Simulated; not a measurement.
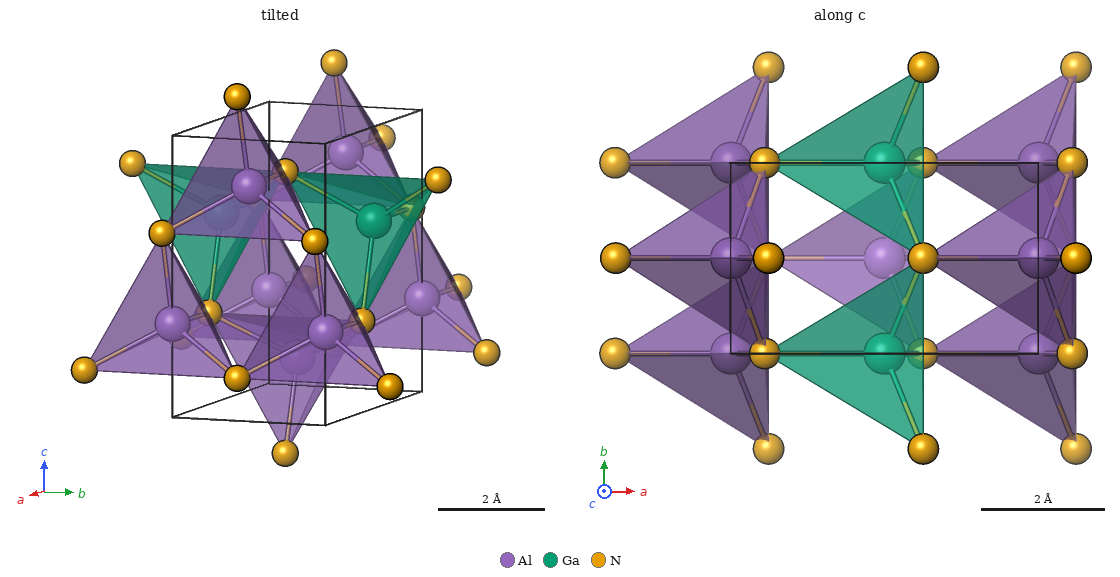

We look at a polyhedral model of the crystal slightly off an axis and along the c axis. One conventional unit cell is framed, with atoms on its boundary repeated. A few atoms beyond the faces are included.

Al3GaN4, space group Pm (No. 6), a = 5.04 Å, b = 3.13 Å, c = 5.41 Å, α = 90.00°, β = 90.04°, γ = 90.00°.

Electronic-structure method: DFT PBEsol, scalar-relativistic, plane waves, PAW. Parameters: an energy cutoff of 420 eV, 6×8×4 k-mesh, Gaussian smearing of 0.02 eV, no spin polarisation.

Q: Does it come out as a metal, or with a gap?

A: An insulator at this level, with a gap of 3.51 eV on the k-mesh (the true edges may lie between mesh points, so the gap can be somewhat smaller).

Q: What pressure does the calculation give for this cell?

A: The computed pressure is 0.8 GPa (compressed: it would expand).

The structure comes from a structure listed in the Materials Project. Earlier steps of the study may have refined or changed the cell and positions. The program was used for an electronic-structure calculation on it.

Run time: the PBEsol single point behind this (8 atoms in its input) took 12 s (wall time) on 2 threads of Intel Xeon Platinum 8259CL (Skylake/Cascade Lake), with a peak memory of 0.49 GiB. The host was shared with other jobs. The program was a development build.
